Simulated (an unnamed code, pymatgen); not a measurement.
# Lattice constants of La₄Sb₃: measured and computed

La₄Sb₃, cubic, space group I4̄3d (No. 220), with a = 9.649 Å, as measured (Acta Crystallographica B 36, 221 (1980)). The cell and the atoms were relaxed at zero pressure with six functionals in the unnamed code.

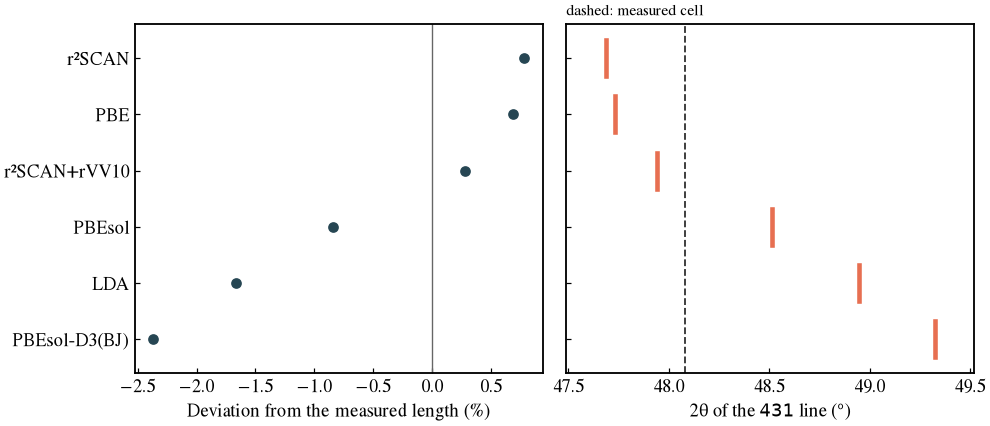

r²SCAN+rVV10 comes closest to the measured volume (+0.8 %); PBEsol-D3(BJ) gives the smallest cell (−6.9 %) and r²SCAN the largest (+2.4 %). LDA, PBEsol and PBE follow in their usual order: LDA binds most strongly, PBE least. The dispersion correction in PBEsol-D3(BJ) makes the cell's volume 4.6 % smaller than with PBEsol alone. In a powder pattern that matters: with Cu Kα radiation (1.5418 Å) the (431) line stands at 48.08° for the measured cell and between 47.69° and 49.33° for the computed ones, a smaller cell giving the larger angle. The computed cells leave out thermal expansion and zero-point motion, which usually make a real cell slightly larger; the temperature of the measurement isn't recorded.

```
   functional  a (Å)  volume (%)
     measured  9.649            
PBEsol-D3(BJ)  9.421        −6.9
          LDA  9.489        −4.9
       PBEsol  9.568        −2.5
 r²SCAN+rVV10  9.676        +0.8
          PBE  9.715        +2.1
       r²SCAN  9.725        +2.4
```

Run times and hardware (La4Sb3), all on 4 threads of Intel Xeon Platinum 8375C at 2.90GHz (Ice Lake), shared host:

| program | run | level | atoms | k-mesh | cutoff | wall time |
| --- | --- | --- | --- | --- | --- | --- |
| pymatgen | X-ray powder pattern | – | – | – | – | 1.5 s |
| unnamed code | cell relaxation | PBEsol | 14 | 5×5×5 | 420 eV | 55 s |
| unnamed code | cell relaxation | PBEsol-D3(BJ) | 14 | 5×5×5 | 420 eV | 60 s |
| unnamed code | cell relaxation | r2SCAN+rVV10 | 14 | 5×5×5 | 500 eV | 2.2 min |
| unnamed code | cell relaxation | r2SCAN | 14 | 5×5×5 | 500 eV | 1.7 min |
| unnamed code | cell relaxation | LDA | 14 | 5×5×5 | 420 eV | 63 s |
| unnamed code | cell relaxation | PBE | 14 | 5×5×5 | 420 eV | 59 s |
